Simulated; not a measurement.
C2H7Ga: geometry relaxation

- system: C2H7Ga
- method: RKS PBE0-D4/def2-SVP

The input holds or restrains some coordinates. Forces given for the steps count only the free coordinates. Figures and captions count atoms from 1; the log counts them from 0 in places.

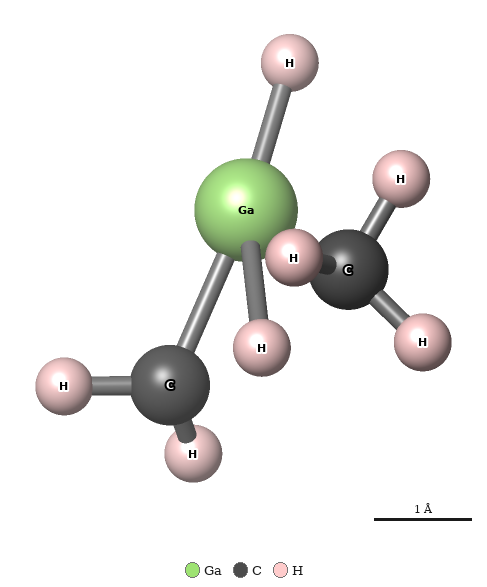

Figure 1. The input geometry (ball-and-stick view, seen at a tilt). Sticks mark near contacts.

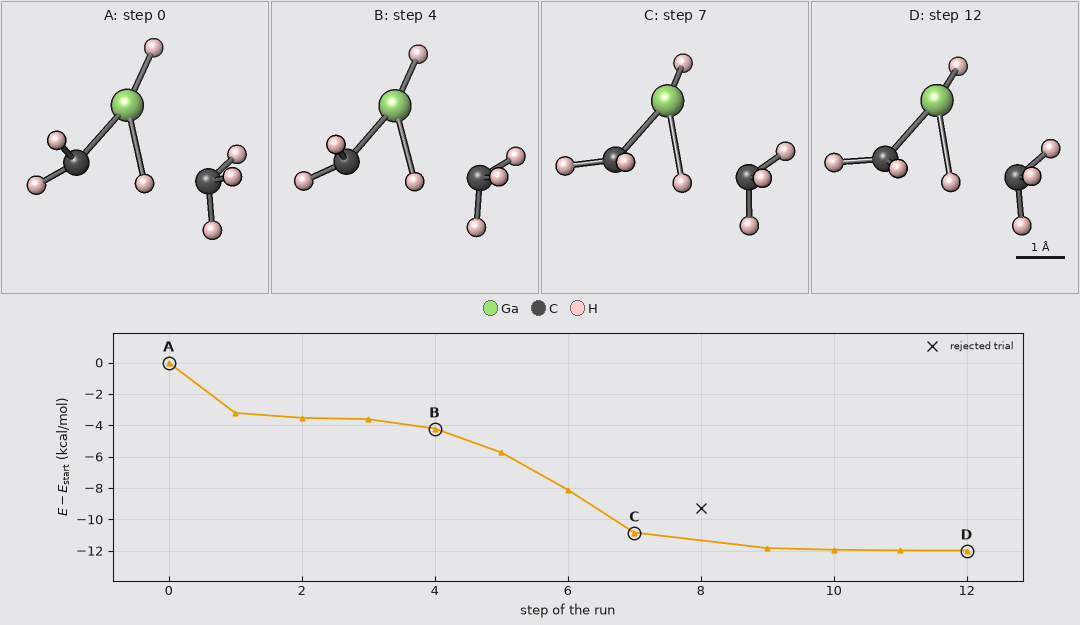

Figure 2. Frames of the restrained relaxation (ball-and-stick view, seen at a tilt) above the curves, on which the letters mark them (the first geometry is step 0 here and step 1 in the log).

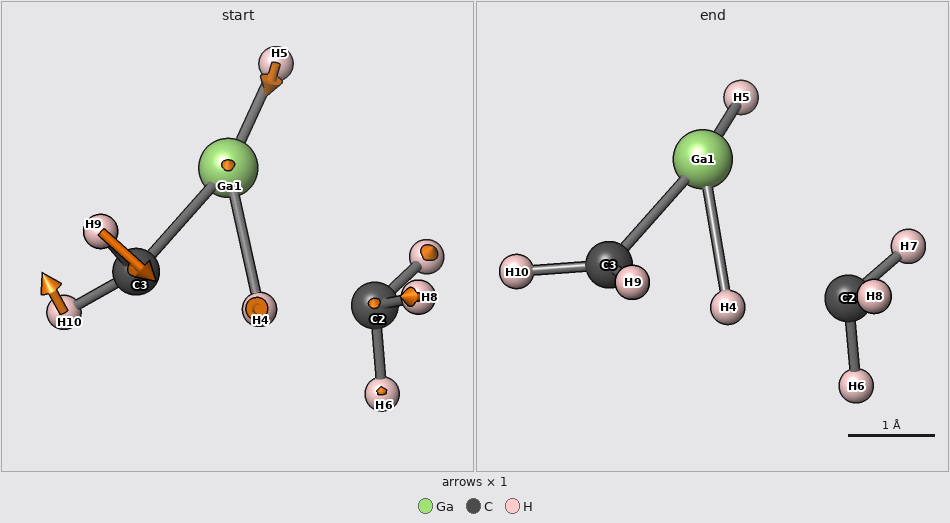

Figure 3. Before (left) and after (right) the restrained relaxation, at one scale (ball-and-stick view, seen at a tilt). The orange arrows give the displacements, at true length. The energy falls by 12.0 kcal/mol in 12 geometry steps. Largest force component: 0.73 eV/Å at the start, 0.015 eV/Å at the end. The line search rejected the trial step at point 8 (counted from 0) and went back. H9 moves most after the best rigid fit: 0.89 Å. Largest moves by element: H 0.89 Å, C 0.21 Å, Ga 0.15 Å. Among the contacts that change: Ga1–H4 1.973 → 1.834 Å, Ga1–C3 1.995 → 1.864 Å, Ga1–H5 1.682 → 1.557 Å, C2–H6 1.093 → 1.102 Å. Among the angles that change: H4–Ga1–H5 148.7° → 128.7°, C3–Ga1–H5 166.2° → 149.7°, Ga1–C3–H10 114.6° → 124.3°. (Atoms are counted from 1 in the order of the input.)

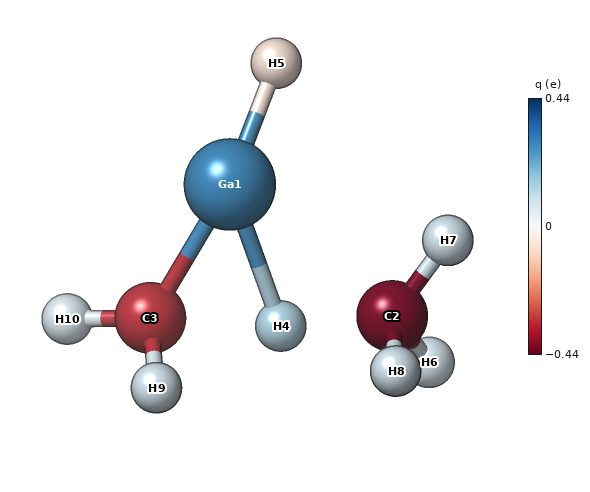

Figure 4. Mulliken charges, as the colour of each atom (ball-and-stick view, seen at a tilt; atoms are numbered from 1 in the order of the input). By element: Ga +0.29, C −0.42 to −0.33 and H −0.06 to +0.14 e.

The input that produced these results follows, with the program's output.

**The input**
```yaml
crystal:
  periodic: [false, false, false]
  atoms:
    - {symbol: Ga, position_ang: [-1.268700, 0.217600, -0.326500]}
    - {symbol: C, position_ang: [0.993600, 0.927600, 0.201100]}
    - {symbol: C, position_ang: [-0.436500, -1.571400, -0.033800]}
    - {symbol: H, position_ang: [0.539900, -0.417200, 0.140700]}
    - {symbol: H, position_ang: [-2.299600, 1.505600, -0.655500]}
    - {symbol: H, position_ang: [1.897400, 0.802300, -0.400100]}
    - {symbol: H, position_ang: [0.614200, 1.924500, -0.059700]}
    - {symbol: H, position_ang: [1.290900, 0.993600, 1.251100]}
    - {symbol: H, position_ang: [-0.873000, -2.148800, 0.792500]}
    - {symbol: H, position_ang: [-0.458200, -2.233800, -0.909800]}
basis:
  gaussian: {orbitals: def2-SVP}
hamiltonian: {xc: pbe0, dispersion: d4}
relax: {f_tol: 0.04, max_steps: 150, escape_saddle: false, constraints: [{distance: [1, 3]}, {distance: [0, 1]}, {distance: [2, 3]}]}
```

Run as:
```bash
dft run in.yaml --threads 4 --pin off --events-out ev --progress --plain --max-ram 9574MiB
```

**Output**
```
Functional definition: PBE0
  name "PBE0"
  cite "Adamo & Barone, J. Chem. Phys. 110, 6158 (1999) doi:10.1063/1.478522"
  cite "Perdew, Burke & Ernzerhof, Phys. Rev. Lett. 77, 3865 (1996) doi:10.1103/PhysRevLett.77.3865"
  parent pbe
  parameter a = 0.25
  parameter kappa = 0.804
  parameter beta = 0.06672455060314922
  exchange = (1 - a)*pbe_x(kappa = kappa, mu = beta*pi^2/3) + a*exact_x
  correlation = pbe_c(beta = beta)
1049 factors; integrals over basis functions are off by at most 3.4e-4 eV
mean field evaluation 1: about -54533.5097 eV, gradient 6.4e1 eV
mean field evaluation 2: about -54491.2130 eV, gradient 1.1e2 eV
mean field evaluation 4: about -54543.8716 eV, gradient 8.9e0 eV
mean field evaluation 8: about -54544.0993 eV, gradient 1.6e-1 eV
mean field evaluation 16: about -54544.0994 eV, gradient 3.6e-5 eV
mean field -54544.09938821 eV, -2004.4586811981 hartree, gradient 3.6e-5 eV, S^2 0.000000; 0 other end points of the search recorded, 0 dependent functions left out
the calculation of the forces begins
reference -54544.09941672 eV, -2004.4586822458 hartree; 25, 25 occupied and 70, 70 virtual orbitals, 1049 factors
relax step   1: F+E_penalty+E_count = -54544.23645740 eV  Δ(F+E_penalty+E_count) = +0.000e0 eV  max|allowed force component| = 7.285e-1 eV/Å  Δτ_max = 0.0000 Å  (28 SCF iters, accepted)
  distance C 1 - H 3 held at 1.420556 Å   reaction = -4.9012e-1 eV/Å
  distance Ga 0 - C 1 held at 2.429087 Å   reaction = +7.6673e-1 eV/Å
  distance C 2 - H 3 held at 1.521836 Å   reaction = +1.1391e0 eV/Å
these checks for a lower state are left out or cut short: starts, cluster_reference, orbital_swaps, neighbouring_geometries, increment
1049 factors; integrals over basis functions are off by at most 3.7e-4 eV
mean field -54544.23752238 eV, -2004.4637575354 hartree, gradient 1.5e-5 eV, S^2 0.000000; 0 other end points of the search recorded, 0 dependent functions left out
[... from here on the field's lines of each further geometry are left out, up to the last ...]
relax step   2: F+E_penalty+E_count = -54544.37564838 eV  Δ(F+E_penalty+E_count) = -1.392e-1 eV  max|allowed force component| = 3.833e-1 eV/Å  Δτ_max = 0.1535 Å  (31 SCF iters, accepted)
relax step   3: F+E_penalty+E_count = -54544.38919024 eV  Δ(F+E_penalty+E_count) = -1.354e-2 eV  max|allowed force component| = 9.918e-2 eV/Å  Δτ_max = 0.0324 Å  (28 SCF iters, accepted)
relax step   4: F+E_penalty+E_count = -54544.39290455 eV  Δ(F+E_penalty+E_count) = -3.714e-3 eV  max|allowed force component| = 5.923e-2 eV/Å  Δτ_max = 0.0245 Å  (29 SCF iters, accepted)
relax step   5: F+E_penalty+E_count = -54544.41871858 eV  Δ(F+E_penalty+E_count) = -2.581e-2 eV  max|allowed force component| = 5.493e-1 eV/Å  Δτ_max = 0.1526 Å  (31 SCF iters, accepted)
relax step   6: F+E_penalty+E_count = -54544.48478976 eV  Δ(F+E_penalty+E_count) = -6.607e-2 eV  max|allowed force component| = 9.896e-1 eV/Å  Δτ_max = 0.1950 Å  (31 SCF iters, accepted)
relax step   7: F+E_penalty+E_count = -54544.58778340 eV  Δ(F+E_penalty+E_count) = -1.030e-1 eV  max|allowed force component| = 1.444e0 eV/Å  Δτ_max = 0.1949 Å  (30 SCF iters, accepted)
relax step   8: F+E_penalty+E_count = -54544.70632264 eV  Δ(F+E_penalty+E_count) = -1.185e-1 eV  max|allowed force component| = 4.053e-1 eV/Å  Δτ_max = 0.2000 Å  (30 SCF iters, accepted)
relax step   9: F+E_penalty+E_count = -54544.63711667 eV  Δ(F+E_penalty+E_count) = +6.921e-2 eV  max|allowed force component| = 8.166e-1 eV/Å  Δτ_max = 0.2000 Å  (30 SCF iters, rejected (line search))
relax step  10: F+E_penalty+E_count = -54544.74930500 eV  Δ(F+E_penalty+E_count) = -4.298e-2 eV  max|allowed force component| = 1.917e-1 eV/Å  Δτ_max = 0.0975 Å  (29 SCF iters, accepted)
relax step  11: F+E_penalty+E_count = -54544.75386231 eV  Δ(F+E_penalty+E_count) = -4.557e-3 eV  max|allowed force component| = 1.047e-1 eV/Å  Δτ_max = 0.0971 Å  (26 SCF iters, accepted)
relax step  12: F+E_penalty+E_count = -54544.75566460 eV  Δ(F+E_penalty+E_count) = -1.802e-3 eV  max|allowed force component| = 6.379e-2 eV/Å  Δτ_max = 0.0339 Å  (27 SCF iters, accepted)
the calculation of the forces begins
reference -54544.61494147 eV, -2004.4776274312 hartree; 25, 25 occupied and 70, 70 virtual orbitals, 1049 factors
relax step  13: F+E_penalty+E_count = -54544.75596612 eV  Δ(F+E_penalty+E_count) = -3.015e-4 eV  max|allowed force component| = 1.543e-2 eV/Å  Δτ_max = 0.0103 Å  (24 SCF iters, accepted)
  distance C 1 - H 3 held at 1.420556 Å   reaction = +2.0244e-1 eV/Å
  distance Ga 0 - C 1 held at 2.429087 Å   reaction = +4.9948e-1 eV/Å
  distance C 2 - H 3 held at 1.521836 Å   reaction = -3.5345e-1 eV/Å
1049 factors; integrals over basis functions are off by at most 5.3e-4 eV
mean field evaluation 96: about -54506.6836 eV, gradient 1.0e2 eV
mean field -54544.61491335 eV, -2004.4776263977 hartree, gradient 2.6e-5 eV, S^2 0.000000; 1 other end points of the search recorded, 0 dependent functions left out
the calculation of the forces begins
reference -54544.61494147 eV, -2004.4776274312 hartree; 25, 25 occupied and 70, 70 virtual orbitals, 1049 factors
Total energy: -54544.75599424 eV, -2004.4828110247 hartree
Atom 0 at    -1.340292     0.200000    -0.210519 Å, force     0.472889     0.133236     0.109407 eV/Å
Atom 1 at     0.926435     0.899966     0.311457 Å, force    -0.535752    -0.324281    -0.167314 eV/Å
Atom 2 at    -0.551264    -1.488368    -0.183114 Å, force    -0.225152    -0.270179     0.012928 eV/Å
Atom 3 at     0.419742    -0.317073    -0.217747 Å, force     0.298005     0.447184     0.065125 eV/Å
Atom 4 at    -2.018999     1.354306    -1.005589 Å, force    -0.001121    -0.000582     0.002794 eV/Å
Atom 5 at     1.815552     0.809659    -0.333135 Å, force    -0.002383    -0.002481     0.000884 eV/Å
Atom 6 at     0.576854     1.940643     0.199028 Å, force    -0.001291    -0.001234    -0.008965 eV/Å
Atom 7 at     1.210094     0.729356     1.359259 Å, force     0.001374     0.006881    -0.001928 eV/Å
Atom 8 at    -0.076789    -1.755107     0.773552 Å, force    -0.007127     0.009445    -0.013455 eV/Å
Atom 9 at    -0.961333    -2.373383    -0.693193 Å, force     0.000559     0.002011     0.000524 eV/Å
Dipole moment:    -0.120526     0.179770     0.038071 e Å
```

**Trajectory as extended XYZ (Å, eV, eV/Å), 10 of the 13 frames kept, from step=1 to step=13**
```
10
Properties=species:S:1:pos:R:3:forces:R:3 step=1 energy=-54544.23646
Ga   -1.2687    0.2176   -0.3265    0.5731  -0.0332   0.1044
C     0.9936    0.9276    0.2011   -0.8525   0.4175  -0.1331
C    -0.4365   -1.5714   -0.0338    0.2958   1.3872  -0.0001
H     0.5399   -0.4172    0.1407   -0.7781  -1.2866  -0.1410
H    -2.2996    1.5056   -0.6555    0.7285  -0.6938   0.2257
H     1.8974    0.8023   -0.4001    0.1544  -0.2087  -0.3013
H     0.6142    1.9245   -0.0597   -0.0059   0.4827  -0.0725
H     1.2909    0.9936    1.2511   -0.0246  -0.0600   0.3397
H    -0.8730   -2.1488    0.7925   -0.1188   0.0153   0.3371
H    -0.4582   -2.2338   -0.9098    0.0280  -0.0203  -0.3590
10
Properties=species:S:1:pos:R:3:forces:R:3 step=2 energy=-54544.37565
Ga   -1.2791    0.1583   -0.3345    0.9319   0.0804   0.2918
C     0.9475    0.9687    0.2004   -0.5399   0.6905  -0.2727
C    -0.4321   -1.5735   -0.0354    0.1583   0.9787  -0.0632
H     0.4901   -0.3745    0.1321   -0.6662  -1.4629  -0.0846
H    -2.1621    1.4446   -0.6250    0.0282  -0.1046  -0.0044
H     1.8235    0.7392   -0.4347   -0.0691  -0.0169   0.0706
H     0.6735    2.0216   -0.0409    0.0125  -0.1955   0.0138
H     1.2608    0.9744    1.2574   -0.0007  -0.0652   0.0083
H    -0.8692   -2.1355    0.8105    0.0608   0.0668   0.0605
H    -0.4528   -2.2232   -0.9299    0.0841   0.0288  -0.0198
10
Properties=species:S:1:pos:R:3:forces:R:3 step=4 energy=-54544.39291
Ga   -1.2802    0.1588   -0.3271    0.8476   0.3514   0.2676
C     0.9470    0.9702    0.2034   -0.5712   0.5996  -0.0977
C    -0.4573   -1.5489   -0.0531    0.5785   0.5936   0.0479
H     0.4938   -0.3736    0.1197   -0.8544  -1.5825  -0.1808
H    -2.1823    1.4131   -0.6372   -0.0150   0.0077  -0.0432
H     1.8200    0.7179   -0.4228   -0.0070  -0.0096   0.0028
H     0.6931    2.0220   -0.0380    0.0106  -0.0217   0.0024
H     1.2515    0.9535    1.2636   -0.0041  -0.0009  -0.0186
H    -0.8289   -2.1018    0.8297    0.0380   0.0545  -0.0295
H    -0.4567   -2.2113   -0.9382   -0.0230   0.0080   0.0491
10
Properties=species:S:1:pos:R:3:forces:R:3 step=5 energy=-54544.41872
Ga   -1.2742    0.1582   -0.3178    0.3469   0.8354   0.3520
C     0.9444    0.9791    0.2338   -0.6425   0.5074   0.2054
C    -0.4659   -1.5325   -0.0873    0.6443   0.1832   0.0547
H     0.4855   -0.3526    0.0495   -0.7155  -1.6573  -0.2029
H    -2.2244    1.3602   -0.7338    0.1978  -0.1113  -0.0963
H     1.7906    0.7109   -0.4129    0.1501  -0.0289  -0.1184
H     0.7413    2.0472    0.0391   -0.0806   0.0472  -0.0369
H     1.2702    0.9001    1.2859   -0.0413  -0.0029  -0.0549
H    -0.7014   -2.0347    0.8799    0.2055   0.2415  -0.3042
H    -0.5660   -2.2358   -0.9365   -0.0647  -0.0144   0.2016
10
Properties=species:S:1:pos:R:3:forces:R:3 step=6 energy=-54544.48479
Ga   -1.2830    0.1626   -0.3046    0.1564   1.0164   0.3942
C     0.9345    0.9741    0.2650   -0.5313   0.4593   0.3885
C    -0.4767   -1.5175   -0.1253    0.4267  -0.4406   0.3606
H     0.4829   -0.3403   -0.0289   -0.6267  -1.3395  -0.2743
H    -2.2199    1.3327   -0.8404    0.3169  -0.2046  -0.0793
H     1.7683    0.7222   -0.4049    0.1696   0.0359  -0.1120
H     0.7475    2.0587    0.1225   -0.1169  -0.1760  -0.0497
H     1.2772    0.8395    1.3088   -0.0843   0.0088  -0.1524
H    -0.5275   -1.9572    0.9219    0.2220   0.4746  -0.9896
H    -0.7034   -2.2749   -0.9141    0.0675   0.1656   0.5139
10
Properties=species:S:1:pos:R:3:forces:R:3 step=8 energy=-54544.70632
Ga   -1.3289    0.2088   -0.2089    0.5687   0.1851   0.0440
C     0.9316    0.9318    0.3086   -0.4181  -0.0807   0.1119
C    -0.5323   -1.4830   -0.1908    0.1197  -0.1267   0.4070
H     0.4560   -0.3266   -0.1479   -0.3324  -0.1712  -0.3312
H    -2.1242    1.2801   -1.0100    0.0438   0.1572  -0.0361
H     1.7878    0.7750   -0.3710   -0.0241   0.0510   0.0300
H     0.6715    2.0059    0.2218   -0.0838  -0.2062  -0.0229
H     1.2515    0.7285    1.3420    0.0092   0.0811  -0.0221
H    -0.2119   -1.7744    0.8323    0.0323  -0.0122  -0.3336
H    -0.9011   -2.3460   -0.7760    0.0847   0.1226   0.1530
10
Properties=species:S:1:pos:R:3:forces:R:3 step=9 energy=-54544.63712 accepted=F
Ga   -1.3362    0.2179   -0.3322    0.5782  -0.5896   0.9494
C     0.8999    0.9011    0.3263   -0.3257  -0.0388  -0.4266
C    -0.5601   -1.4980   -0.1329   -0.4052   0.0455  -0.3313
H     0.3561   -0.2869   -0.2314    0.7205   0.0978   0.3003
H    -2.0268    1.4014   -1.0448    0.0305  -0.0240  -0.2018
H     1.7555    0.8043   -0.3615    0.0006   0.1470  -0.1014
H     0.5906    1.9603    0.2988   -0.0006  -0.0113  -0.0939
H     1.2807    0.6920    1.3351   -0.2737  -0.1953   0.1046
H    -0.0181   -1.7950    0.7872   -0.2708   0.4592  -0.1346
H    -0.9415   -2.3970   -0.6447   -0.0539   0.1095  -0.0646
10
Properties=species:S:1:pos:R:3:forces:R:3 step=10 energy=-54544.74930
Ga   -1.3414    0.2039   -0.2080    0.5121   0.1842   0.0879
C     0.9245    0.9094    0.3099   -0.4549  -0.1274  -0.1099
C    -0.5497   -1.4849   -0.1741   -0.0269  -0.2773   0.1160
H     0.4236   -0.3154   -0.2065    0.0622   0.1517   0.0117
H    -2.0418    1.3304   -1.0236    0.0032   0.0397  -0.0075
H     1.7967    0.8067   -0.3596   -0.0546   0.0225   0.0312
H     0.6057    1.9661    0.2306   -0.0078  -0.1109  -0.0227
H     1.2371    0.7122    1.3450   -0.0104   0.0096   0.0082
H    -0.1279   -1.7645    0.8092   -0.0121   0.0493  -0.1917
H    -0.9268   -2.3640   -0.7229   -0.0109   0.0584   0.0767
10
Properties=species:S:1:pos:R:3:forces:R:3 step=12 energy=-54544.75566
Ga   -1.3404    0.2014   -0.2118    0.4677   0.1270   0.1095
C     0.9265    0.8996    0.3115   -0.5276  -0.3173  -0.1842
C    -0.5522   -1.4875   -0.1815   -0.2054  -0.2850   0.0582
H     0.4174   -0.3152   -0.2204    0.3147   0.4400   0.0741
H    -2.0176    1.3521   -1.0132   -0.0013   0.0021   0.0043
H     1.8139    0.8149   -0.3370   -0.0182  -0.0006   0.0071
H     0.5756    1.9410    0.2093    0.0028  -0.0022  -0.0091
H     1.2140    0.7206    1.3568   -0.0011   0.0056   0.0017
H    -0.0747   -1.7530    0.7759   -0.0327   0.0238  -0.0638
H    -0.9625   -2.3739   -0.6895    0.0010   0.0067   0.0022
10
Properties=species:S:1:pos:R:3:forces:R:3 step=13 energy=-54544.75597
Ga   -1.3403    0.2000   -0.2105    0.4729   0.1332   0.1094
C     0.9264    0.9000    0.3115   -0.5358  -0.3243  -0.1673
C    -0.5513   -1.4884   -0.1831   -0.2252  -0.2702   0.0129
H     0.4197   -0.3171   -0.2177    0.2980   0.4472   0.0651
H    -2.0190    1.3543   -1.0056   -0.0011  -0.0006   0.0028
H     1.8156    0.8097   -0.3331   -0.0024  -0.0025   0.0009
H     0.5769    1.9406    0.1990   -0.0013  -0.0012  -0.0090
H     1.2101    0.7294    1.3593    0.0014   0.0069  -0.0019
H    -0.0768   -1.7551    0.7736   -0.0071   0.0094  -0.0135
H    -0.9613   -2.3734   -0.6932    0.0006   0.0020   0.0005
```

**Key numbers**

```json
{"quantity": "outcome", "value": "converged under the restraints of the input"}
{"quantity": "total energy", "value": "−54544.7560 eV"}
{"quantity": "mean-field energy", "value": "−54544.6149 eV"}
{"quantity": "dispersion energy", "value": "−0.1411 eV"}
{"quantity": "SCF solution under orbital rotations", "value": "stable"}
{"quantity": "largest force (length of the vector) at the end, held atoms and coordinates included", "value": "0.648 eV/Å"}
{"quantity": "dipole moment", "value": "1.06 D"}
{"quantity": "hardware", "value": "4 threads of Arm Neoverse V2, 23 GiB of memory available, shared host"}
{"quantity": "wall time", "value": "17 s (CPU time 57 s)"}
{"quantity": "peak memory", "value": "0.2 GiB"}
```
